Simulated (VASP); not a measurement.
# Bands of HfN along high-symmetry lines

HfN in the cubic space group Fm3̄m, a = 4.516 Å. The bands below were taken from a rev-vdW-DF2 calculation by VASP (9 × 9 × 9 k-points). Zero is the Fermi level.

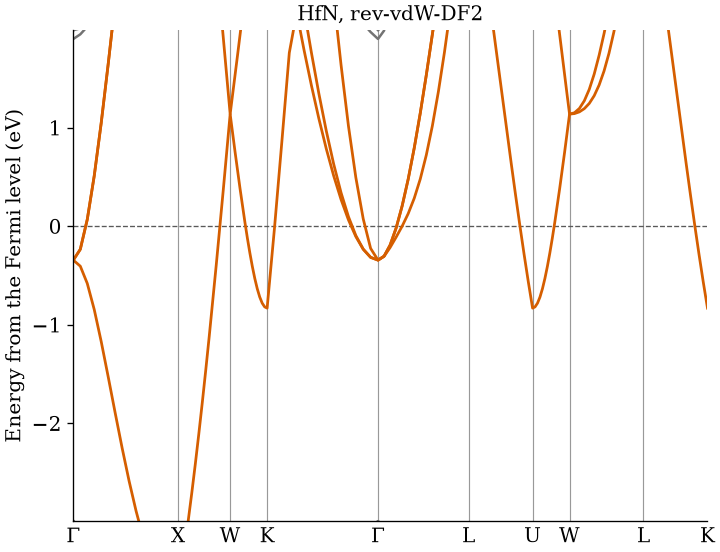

There is no gap: three bands pass through the Fermi level on the path. The lowest of them runs from −3.68 eV between X and Γ (about 13 % of the way from X) to 3.28 eV at L. Another, higher up, runs from −0.34 eV at Γ to 4.64 eV between X and W (about 33 % of the way from X). The run leaves out spin–orbit coupling, which for Hf splits and shifts bands noticeably.

Measured cost: 17 s on 2 MPI ranks of Intel Xeon 6975P-C (Granite Rapids), shared host (VASP, SCF and bands, rev-vdW-DF2, HfN, 2 atoms, k-mesh 9×9×9, cutoff 520 eV).
